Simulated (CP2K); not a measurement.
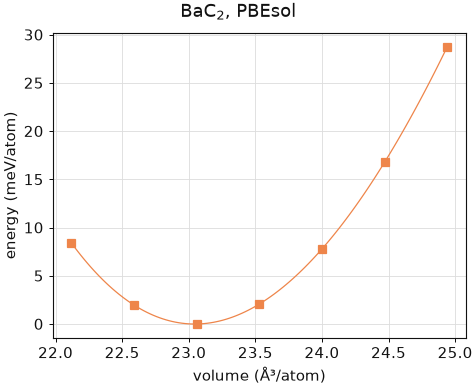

The figure shows the energy against volume for BaC₂, space group I4/mmm (No. 139).

Structure:
```
CELL_PARAMETERS angstrom
4.78754 0.00000 0.00000
0.73076 4.73144 0.00000
-2.75915 -2.36572 3.11625
ATOMIC_POSITIONS crystal
Ba 0.00000 0.00000 0.00000
C 0.41299 0.41299 0.00000
C 0.58701 0.58701 0.00000
```

Calculation (CP2K 2026.2): DFT in Gaussian orbitals with a plane-wave density, no spin polarisation; energies at scaled volumes of the given cell, shape and fractions fixed, counted from the fit's minimum, third-order Birch-Murnaghan fit. Level: PBEsol.

- k mesh: 9×9×9
- occupations: Fermi–Dirac
- smearing width: 0.05 eV
- potentials: GTH PBE with UZH TZVP basis
- density cutoff: 6123 eV
- program settings: ngrids 4, basis sets Ba TZVP-MOLOPT-PBE-GTH-q10, basis sets C TZVP-MOLOPT-PBE-GTH-q4, cutoff ry 450 Ry, rel cutoff ry 60 Ry

From this curve and the settings, what does the calculation give for the pressure at the same points?

The pressure falls from 3.01 GPa at volume 22.12 Å³/atom to −4.55 GPa at 24.94 Å³/atom, and changes sign near 23.05 Å³/atom.

```csv
volume (Å³/atom),pressure (GPa)
22.12,3.01
22.59,1.41
23.06,-0.04
23.53,-1.35
24.00,-2.53
24.47,-3.59
24.94,-4.55
```

Note: shape and atomic fractions are frozen while scaling, which makes layered, chain and framework solids too stiff.

The PBEsol equation of state behind this (3 atoms in its input) took 11 min of wall time on one thread of Arm Neoverse V2. The host was shared with other jobs, which can slow a run.
